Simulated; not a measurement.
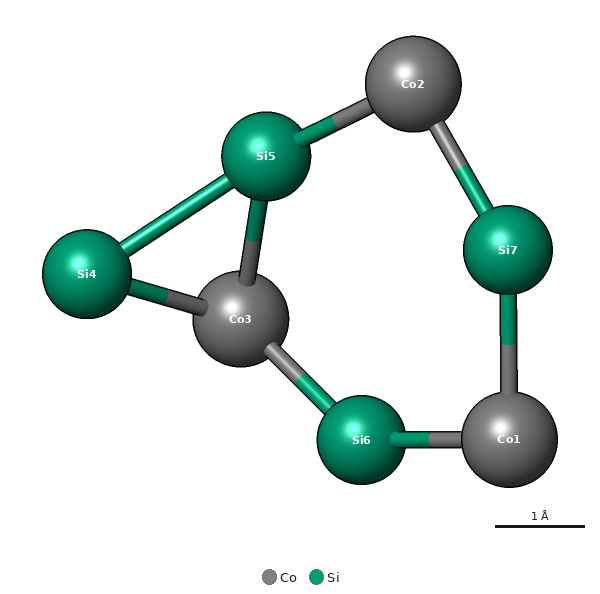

**Figure 1.** The input geometry (ball-and-stick view, seen at a tilt; atoms are numbered from 1 in the order of the input). Sticks mark near contacts. Bond lengths as drawn: Co–Si 2.18 to 2.30 Å and Si–Si 2.42 Å.

**Co3Si4: geometry relaxation (part 1 of 2)**

The run: geometry relaxation of Co3Si4, multiplicity 2. Method and program: UKS r2SCAN-D4/def2-SVP.

The geometry: GFN2-xTB start. Figures and captions count atoms from 1; the log counts them from 0 in places.

Input file:
```yaml
crystal:
  periodic: [false, false, false]
  atoms:
    - {symbol: Co, position_ang: [-1.705600, -2.035390, -0.649720]}
    - {symbol: Co, position_ang: [2.302830, -0.974790, -0.374970]}
    - {symbol: Co, position_ang: [-0.672210, 1.922030, -0.133240]}
    - {symbol: Si, position_ang: [0.126380, 2.192350, 1.885930]}
    - {symbol: Si, position_ang: [1.362220, 0.913960, 0.240330]}
    - {symbol: Si, position_ang: [-1.888050, 0.104110, -0.286400]}
    - {symbol: Si, position_ang: [0.474420, -2.122280, -0.681930]}
basis:
  gaussian: {orbitals: def2-SVP}
magnetization: {spin_polarized: true, initial_magnetization: 1}
hamiltonian: {xc: r2scan, dispersion: d4}
scf: {lower_state_search: "off"}
output: {orbitals: {seedname: orbitals}}
relax: {f_tol: 0.02, max_steps: 100}
```

Run on 4 threads of Arm Neoverse V1, 23 GiB of memory available, shared host.

Command:
```bash
dft run in.yaml --threads 4 --pin off --events-out ev --progress --plain --max-ram 4787MiB
```

What the program printed:
```
Functional definition: r2SCAN
  name "r2SCAN"
  cite "Furness, Kaplan, Ning, Perdew & Sun, J. Phys. Chem. Lett. 11, 8208 (2020) doi:10.1021/acs.jpclett.0c02405"
  cite "Furness, Kaplan, Ning, Perdew & Sun, J. Phys. Chem. Lett. 11, 9248 (2020) doi:10.1021/acs.jpclett.0c03077"
  parent r2scan
  parameter k0 = 0.174
  parameter k1 = 0.065
  parameter a1 = 4.9479
  exchange = r2scan_x(k0 = k0, k1 = k1, a1 = a1)
  correlation = r2scan_c
these checks for a lower state are left out or cut short: stability, starts, cluster_reference, orbital_swaps, neighbouring_geometries, increment
1942 factors; their error is unknown
mean field evaluation 1: about -144254.0548 eV, gradient 1.8e2 eV
mean field evaluation 2: about -142461.3614 eV, gradient 4.4e2 eV
mean field evaluation 4: about -142447.8891 eV, gradient 4.3e2 eV
mean field evaluation 8: about -144359.5527 eV, gradient 8.4e0 eV
mean field evaluation 16: about -144360.8518 eV, gradient 2.2e-1 eV
mean field evaluation 32: about -144361.0414 eV, gradient 1.3e-5 eV
mean field -144361.04142199 eV, -5305.1704208299 hartree, gradient 2.9e-6 eV, S^2 3.543035; 0 other end points of the search recorded, 0 dependent functions left out
the calculation of the forces begins
reference -144361.04145057 eV, -5305.1704218801 hartree; 69, 68 occupied and 96, 97 virtual orbitals, 1942 factors
relax step   1: F+E_penalty+E_count = -144361.16219710 eV  Δ(F+E_penalty+E_count) = +0.000e0 eV  max|allowed force component| = 1.365e0 eV/Å  Δτ_max = 0.0000 Å  (251 SCF iters, accepted)
these checks for a lower state are left out or cut short: stability, starts, cluster_reference, orbital_swaps, neighbouring_geometries, increment
1942 factors; their error is unknown
mean field -144361.38261829 eV, -5305.1829595624 hartree, gradient 7.4e-6 eV, S^2 3.304744; 0 other end points of the search recorded, 0 dependent functions left out
[... from here on the field's lines of each further geometry are left out, up to the last ...]
relax step   2: F+E_penalty+E_count = -144361.50471520 eV  Δ(F+E_penalty+E_count) = -3.425e-1 eV  max|allowed force component| = 4.981e-1 eV/Å  Δτ_max = 0.1261 Å  (98 SCF iters, accepted)
relax step   3: F+E_penalty+E_count = -144361.79054869 eV  Δ(F+E_penalty+E_count) = -2.858e-1 eV  max|allowed force component| = 5.465e-1 eV/Å  Δτ_max = 0.1945 Å  (126 SCF iters, accepted)
relax step   4: F+E_penalty+E_count = -144362.02154074 eV  Δ(F+E_penalty+E_count) = -2.310e-1 eV  max|allowed force component| = 3.734e-1 eV/Å  Δτ_max = 0.1959 Å  (107 SCF iters, accepted)
relax step   5: F+E_penalty+E_count = -144362.14380885 eV  Δ(F+E_penalty+E_count) = -1.223e-1 eV  max|allowed force component| = 2.199e-1 eV/Å  Δτ_max = 0.1938 Å  (125 SCF iters, accepted)
relax step   6: F+E_penalty+E_count = -144362.20527003 eV  Δ(F+E_penalty+E_count) = -6.146e-2 eV  max|allowed force component| = 2.105e-1 eV/Å  Δτ_max = 0.1952 Å  (127 SCF iters, accepted)
relax step   7: F+E_penalty+E_count = -144362.24210222 eV  Δ(F+E_penalty+E_count) = -3.683e-2 eV  max|allowed force component| = 1.242e-1 eV/Å  Δτ_max = 0.1950 Å  (109 SCF iters, accepted)
relax step   8: F+E_penalty+E_count = -144362.27842959 eV  Δ(F+E_penalty+E_count) = -3.633e-2 eV  max|allowed force component| = 2.089e-1 eV/Å  Δτ_max = 0.1963 Å  (106 SCF iters, accepted)
relax step   9: F+E_penalty+E_count = -144362.31901826 eV  Δ(F+E_penalty+E_count) = -4.059e-2 eV  max|allowed force component| = 1.417e-1 eV/Å  Δτ_max = 0.1953 Å  (105 SCF iters, accepted)
relax step  10: F+E_penalty+E_count = -144362.38042632 eV  Δ(F+E_penalty+E_count) = -6.141e-2 eV  max|allowed force component| = 3.160e-1 eV/Å  Δτ_max = 0.1952 Å  (142 SCF iters, accepted)
relax step  11: F+E_penalty+E_count = -144362.51118804 eV  Δ(F+E_penalty+E_count) = -1.308e-1 eV  max|allowed force component| = 5.128e-1 eV/Å  Δτ_max = 0.1951 Å  (118 SCF iters, accepted)
relax step  12: F+E_penalty+E_count = -144362.72637504 eV  Δ(F+E_penalty+E_count) = -2.152e-1 eV  max|allowed force component| = 7.100e-1 eV/Å  Δτ_max = 0.1952 Å  (103 SCF iters, accepted)
relax step  13: F+E_penalty+E_count = -144363.00537915 eV  Δ(F+E_penalty+E_count) = -2.790e-1 eV  max|allowed force component| = 7.662e-1 eV/Å  Δτ_max = 0.1954 Å  (99 SCF iters, accepted)
relax step  14: F+E_penalty+E_count = -144363.29920425 eV  Δ(F+E_penalty+E_count) = -2.938e-1 eV  max|allowed force component| = 4.783e-1 eV/Å  Δτ_max = 0.1967 Å  (97 SCF iters, accepted)
relax step  15: F+E_penalty+E_count = -144363.42281204 eV  Δ(F+E_penalty+E_count) = -1.236e-1 eV  max|allowed force component| = 7.595e-1 eV/Å  Δτ_max = 0.1969 Å  (104 SCF iters, accepted)
relax step  16: F+E_penalty+E_count = -144363.55859653 eV  Δ(F+E_penalty+E_count) = -1.358e-1 eV  max|allowed force component| = 3.091e-1 eV/Å  Δτ_max = 0.1385 Å  (112 SCF iters, accepted)
relax step  17: F+E_penalty+E_count = -144363.57324195 eV  Δ(F+E_penalty+E_count) = -1.465e-2 eV  max|allowed force component| = 4.377e-1 eV/Å  Δτ_max = 0.1929 Å  (124 SCF iters, accepted)
relax step  18: F+E_penalty+E_count = -144363.63002191 eV  Δ(F+E_penalty+E_count) = -5.678e-2 eV  max|allowed force component| = 1.352e-1 eV/Å  Δτ_max = 0.0715 Å  (94 SCF iters, accepted)
relax step  19: F+E_penalty+E_count = -144363.66736130 eV  Δ(F+E_penalty+E_count) = -3.734e-2 eV  max|allowed force component| = 1.559e-1 eV/Å  Δτ_max = 0.2000 Å  (102 SCF iters, accepted)
relax step  20: F+E_penalty+E_count = -144363.77326087 eV  Δ(F+E_penalty+E_count) = -1.059e-1 eV  max|allowed force component| = 5.823e-1 eV/Å  Δτ_max = 0.1962 Å  (253 SCF iters, accepted)
relax step  21: F+E_penalty+E_count = -144364.04398280 eV  Δ(F+E_penalty+E_count) = -2.707e-1 eV  max|allowed force component| = 7.922e-1 eV/Å  Δτ_max = 0.1951 Å  (82 SCF iters, accepted)
relax step  22: F+E_penalty+E_count = -144364.20539458 eV  Δ(F+E_penalty+E_count) = -1.614e-1 eV  max|allowed force component| = 1.547e-1 eV/Å  Δτ_max = 0.1928 Å  (123 SCF iters, accepted)
relax step  23: F+E_penalty+E_count = -144364.22345965 eV  Δ(F+E_penalty+E_count) = -1.807e-2 eV  max|allowed force component| = 9.778e-2 eV/Å  Δτ_max = 0.0568 Å  (73 SCF iters, accepted)
relax step  24: F+E_penalty+E_count = -144364.24012958 eV  Δ(F+E_penalty+E_count) = -1.667e-2 eV  max|allowed force component| = 1.032e-1 eV/Å  Δτ_max = 0.0765 Å  (83 SCF iters, accepted)
relax step  25: F+E_penalty+E_count = -144364.26873977 eV  Δ(F+E_penalty+E_count) = -2.861e-2 eV  max|allowed force component| = 1.516e-1 eV/Å  Δτ_max = 0.1935 Å  (75 SCF iters, accepted)
relax step  26: F+E_penalty+E_count = -144364.29017228 eV  Δ(F+E_penalty+E_count) = -2.143e-2 eV  max|allowed force component| = 3.664e-1 eV/Å  Δτ_max = 0.1911 Å  (70 SCF iters, accepted)
relax step  27: F+E_penalty+E_count = -144364.37876183 eV  Δ(F+E_penalty+E_count) = -8.859e-2 eV  max|allowed force component| = 3.140e-1 eV/Å  Δτ_max = 0.1932 Å  (79 SCF iters, accepted)
relax step  28: F+E_penalty+E_count = -144364.48720130 eV  Δ(F+E_penalty+E_count) = -1.084e-1 eV  max|allowed force component| = 1.675e-1 eV/Å  Δτ_max = 0.1948 Å  (83 SCF iters, accepted)
relax step  29: F+E_penalty+E_count = -144364.47281753 eV  Δ(F+E_penalty+E_count) = +1.438e-2 eV  max|allowed force component| = 3.421e-1 eV/Å  Δτ_max = 0.1954 Å  (98 SCF iters, rejected (line search))
relax step  30: F+E_penalty+E_count = -144364.49603780 eV  Δ(F+E_penalty+E_count) = -8.837e-3 eV  max|allowed force component| = 2.066e-1 eV/Å  Δτ_max = 0.0977 Å  (81 SCF iters, accepted)
relax step  31: F+E_penalty+E_count = -144364.50646183 eV  Δ(F+E_penalty+E_count) = -1.042e-2 eV  max|allowed force component| = 8.336e-2 eV/Å  Δτ_max = 0.0411 Å  (76 SCF iters, accepted)
the calculation of the forces begins
reference -144364.41145902 eV, -5305.2942674064 hartree; 69, 68 occupied and 96, 97 virtual orbitals, 1942 factors
relax step  32: F+E_penalty+E_count = -144364.50784898 eV  Δ(F+E_penalty+E_count) = -1.387e-3 eV  max|allowed force component| = 2.408e-2 eV/Å  Δτ_max = 0.0226 Å  (73 SCF iters, accepted)
these checks for a lower state are left out or cut short: stability, starts, cluster_reference, orbital_swaps, neighbouring_geometries, increment
1942 factors; their error is unknown
mean field -144364.41165592 eV, -5305.2942746422 hartree, gradient 8.2e-6 eV, S^2 3.377439; 0 other end points of the search recorded, 0 dependent functions left out
the calculation of the forces begins
reference -144364.41168067 eV, -5305.2942755520 hartree; 69, 68 occupied and 96, 97 virtual orbitals, 1942 factors
relax step  33: F+E_penalty+E_count = -144364.50806822 eV  Δ(F+E_penalty+E_count) = -2.192e-4 eV  max|allowed force component| = 4.850e-3 eV/Å  Δτ_max = 0.0088 Å  (59 SCF iters, accepted)
```

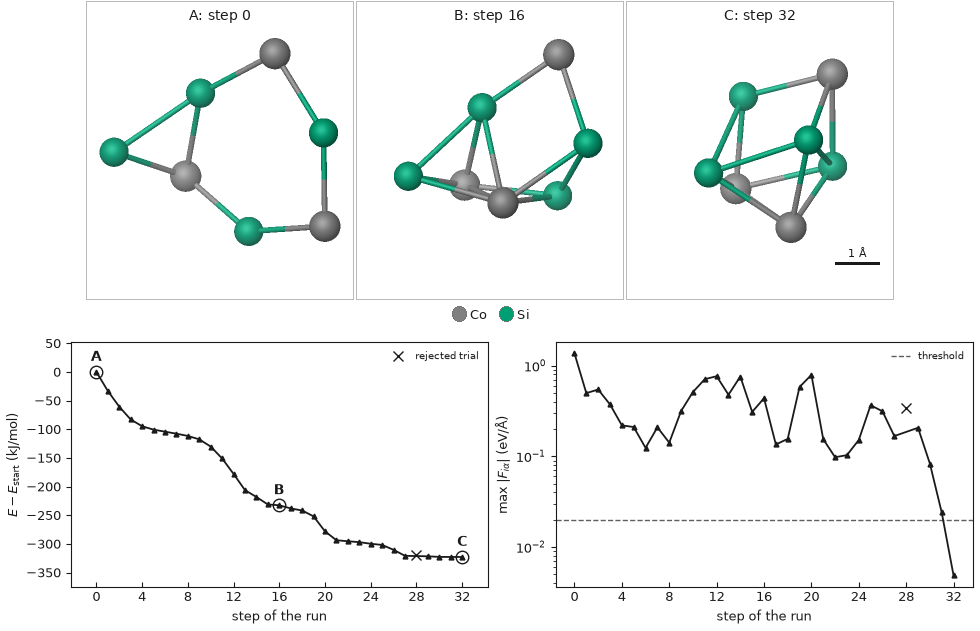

**Figure 2.** Frames of the relaxation (ball-and-stick view, seen at a tilt) above the curves, on which the letters mark them (the first geometry is step 0 here and step 1 in the log).

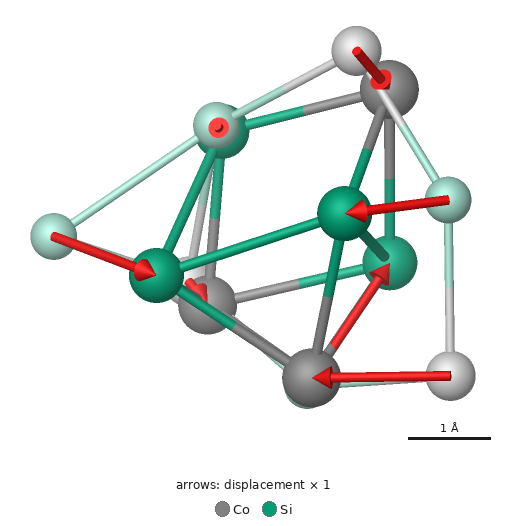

**Figure 3.** Start (faint) and end (solid) with the displacements as red arrows, at true length (ball-and-stick view, seen at a tilt). The two geometries are laid on each other by the best rigid fit. The atom that moves furthest after the best rigid fit is Si6 (1.88 Å). Largest moves by element: Si 1.88 Å, Co 1.72 Å. Distances before and after: Co1–Si4 5.259 → 2.313 Å, Si4–Si7 5.033 → 2.511 Å, Co2–Si6 4.328 → 2.340 Å, Co1–Co3 4.123 → 2.396 Å. New bonds form: Co1–Co3 (4.12 → 2.40 Å), Co1–Si4 (5.26 → 2.31 Å), Co2–Si6 (4.33 → 2.34 Å), Si4–Si7 (5.03 → 2.51 Å). Among the angles that change: Co1–Si6–Co3 141.2° → 62.7°, Co2–Si5–Si4 149.5° → 107.5°, Co1–Si7–Co2 144.6° → 110.6°. The energy falls by 322.8 kJ/mol in 32 geometry steps. Largest force component: 1.4 eV/Å at the start, 0.0049 eV/Å at the end. The line search rejected the trial step at point 28 (counted from 0) and went back. (Atoms are counted from 1 in the order of the input.)

```
Total energy: -144364.50809298 eV, -5305.2978186389 hartree
Atom 0 at    -1.775184    -0.432697     0.188446 Å, force    -0.004850     0.001296    -0.001349 eV/Å
Atom 1 at     1.658894    -0.836433    -1.155505 Å, force     0.002553    -0.000225     0.001258 eV/Å
Atom 2 at    -0.679695     1.698060     0.151804 Å, force    -0.001939     0.001748    -0.000713 eV/Å
Atom 3 at    -0.329565     0.213403     1.873861 Å, force     0.002295    -0.001289     0.003029 eV/Å
Atom 4 at     1.396556     0.857327     0.232627 Å, force    -0.000438    -0.001333    -0.003077 eV/Å
Atom 5 at    -0.420695     0.156826    -1.558982 Å, force     0.000478     0.001689    -0.000007 eV/Å
Atom 6 at     0.149678    -1.656496     0.267749 Å, force     0.001901    -0.001886     0.000859 eV/Å
Dipole moment:    -0.188420     0.116795    -0.401277 e Å
Checks for a lower state left out: stability, starts, cluster_reference, orbital_swaps, neighbouring_geometries, increment
```

Trajectory as extended XYZ (Å, eV, eV/Å), 29 of the 33 frames kept, from step=1 to step=33:
```
7
Properties=species:S:1:pos:R:3:forces:R:3 step=1 energy=-144361.16220
Co   -1.7056   -2.0354   -0.6497    0.7155   0.3113   0.2503
Co    2.3028   -0.9748   -0.3750   -0.5840  -0.0183  -0.0517
Co   -0.6722    1.9220   -0.1332    0.5024  -0.5551   0.1167
Si    0.1264    2.1923    1.8859    0.4820  -0.7133  -0.8487
Si    1.3622    0.9140    0.2403   -1.3654   0.4350   0.5787
Si   -1.8881    0.1041   -0.2864    0.7028  -0.1540  -0.1442
Si    0.4744   -2.1223   -0.6819   -0.4534   0.6943   0.0990
7
Properties=species:S:1:pos:R:3:forces:R:3 step=2 energy=-144361.50471
Co   -1.7012   -2.0459   -0.5955    0.2347   0.1541   0.2968
Co    2.2685   -0.9408   -0.3806   -0.2909  -0.0007  -0.0564
Co   -0.6480    1.9296   -0.1726    0.1617  -0.2447   0.0894
Si    0.1403    2.1001    1.8532    0.0493  -0.1727  -0.1851
Si    1.2751    0.8824    0.2702   -0.4670  -0.1094   0.1100
Si   -1.7656    0.0841   -0.3088    0.4759  -0.1247  -0.2534
Si    0.4309   -2.0096   -0.6659   -0.1637   0.4981  -0.0013
7
Properties=species:S:1:pos:R:3:forces:R:3 step=3 energy=-144361.79055
Co   -1.7110   -2.0742   -0.4484   -0.3621  -0.1255   0.1915
Co    2.2562   -0.9240   -0.4134    0.0938   0.1289   0.0805
Co   -0.6242    1.9360   -0.1812    0.1960   0.1149   0.1091
Si    0.1217    2.0433    1.8581   -0.3162   0.1870   0.1806
Si    1.1964    0.8100    0.3065    0.0122  -0.5244  -0.4179
Si   -1.6187    0.0627   -0.4345    0.4470  -0.3275  -0.0528
Si    0.3794   -1.8537   -0.6872   -0.0707   0.5465  -0.0911
7
Properties=species:S:1:pos:R:3:forces:R:3 step=4 energy=-144362.02154
Co   -1.7565   -2.1229   -0.3548   -0.2378  -0.2134   0.2312
Co    2.2761   -0.9253   -0.4136    0.3734   0.0238   0.1039
Co   -0.5969    1.9511   -0.1921    0.1024   0.3423   0.0729
Si    0.0838    2.0165    1.8592   -0.2882   0.1154   0.1105
Si    1.1365    0.7354    0.2984    0.2064  -0.1736  -0.1621
Si   -1.4629    0.0154   -0.4761    0.0164  -0.1187  -0.0307
Si    0.3199   -1.6702   -0.7210   -0.1726   0.0242  -0.3255
7
Properties=species:S:1:pos:R:3:forces:R:3 step=6 energy=-144362.20527
Co   -1.6567   -2.0933   -0.0019    0.2105   0.0796   0.0082
Co    2.2800   -1.0035   -0.3329   -0.0905  -0.0413  -0.0520
Co   -0.5345    2.0508   -0.2176    0.0357  -0.0389   0.0314
Si   -0.0869    1.9146    1.8712   -0.0092  -0.0560  -0.0922
Si    1.0873    0.6578    0.3048   -0.0944   0.0001   0.0881
Si   -1.3762    0.0581   -0.5666   -0.0213   0.0750  -0.0366
Si    0.2869   -1.5844   -1.0571   -0.0308  -0.0185   0.0532
```

Timing: the r2SCAN-D4/def2-SVP relaxation behind this (7 atoms in its input) took 15 min of wall time on 4 threads of Arm Neoverse V1. The machine was shared, so the time is rough. The program was a development build.
